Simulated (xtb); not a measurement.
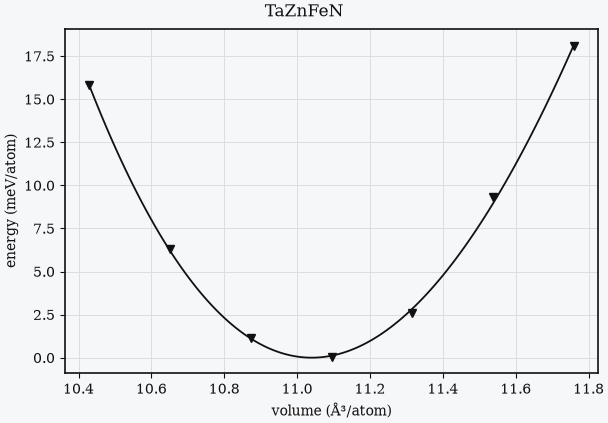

Calculation (xtb 6.7.1): interatomic potential or force field; energies at scaled volumes of the given cell, shape and fractions fixed, counted from the fit's minimum, third-order Birch-Murnaghan fit.

```csv
setting,value
method,GFN-FF
potentials,GFN FF
```

Cell as given: a = 5.454 Å, b = 5.454 Å, c = 5.454 Å, α = 33.65°, β = 33.65°, γ = 33.65°; 4 atoms.

Caption: Energy against volume for TaZnFeN, space group R3m (No. 160) (cell built by us, not taken from a database).

A third-order Birch–Murnaghan fit gives V0 = 11.04 Å³/atom, B0 = 137 GPa and B′ = 3.7. The energy is 15.81 meV/atom at volume 10.43 Å³/atom and 18.06 meV/atom at 11.76 Å³/atom; the lowest computed point is at volume 11.09 Å³/atom (0.06 meV/atom).

Note: periodic GFN-FF energy per atom depends on the supercell; shape and atomic fractions are frozen while scaling, which makes layered, chain and framework solids too stiff.

Run time: the xtb run behind this took 0.36 s (wall time) on one thread of Arm Neoverse N1. Launch command: `xtb POSCAR --gfnff --grad`. The host was shared, so the time is rough.
